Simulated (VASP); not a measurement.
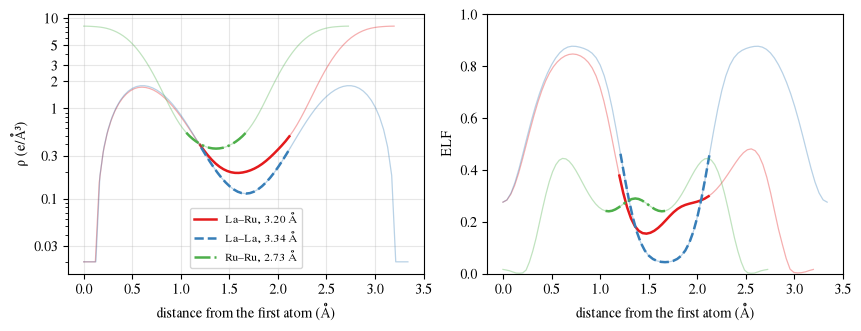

Figure. LaRu2. Valence electron density and ELF along straight lines between neighbouring atoms. Thin, pale parts lie inside the atomic spheres.

Space group Fd-3m.

Computed with VASP Kohn-Sham DFT of a periodic cell, PBE, VASP PAW PBE potentials, recommended in VASP.

In a PAW calculation such maps are meaningful between the atoms, not at the nuclei.

What can be read from the curves?

Answer. La–Ru (3.20 Å): ρ is about 0.19 e/Å³ halfway; the ELF is about 0.20 at the midpoint: no localised pair shows between them.
La–La (3.34 Å): ρ is about 0.11 e/Å³ halfway; the ELF is about 0.05 at the midpoint: no localised pair shows between them.
Ru–Ru (2.73 Å): ρ is about 0.36 e/Å³ halfway; the ELF is about 0.30 at the midpoint (no shared electron pair shows on this line).

The PBE single point behind this (6 atoms in its input) took 3.1 min on one MPI rank of AMD EPYC 7R43 (Zen 3). Launch command: `mpirun -np 1 vasp_std > vasp.out`. The host was shared with other jobs.
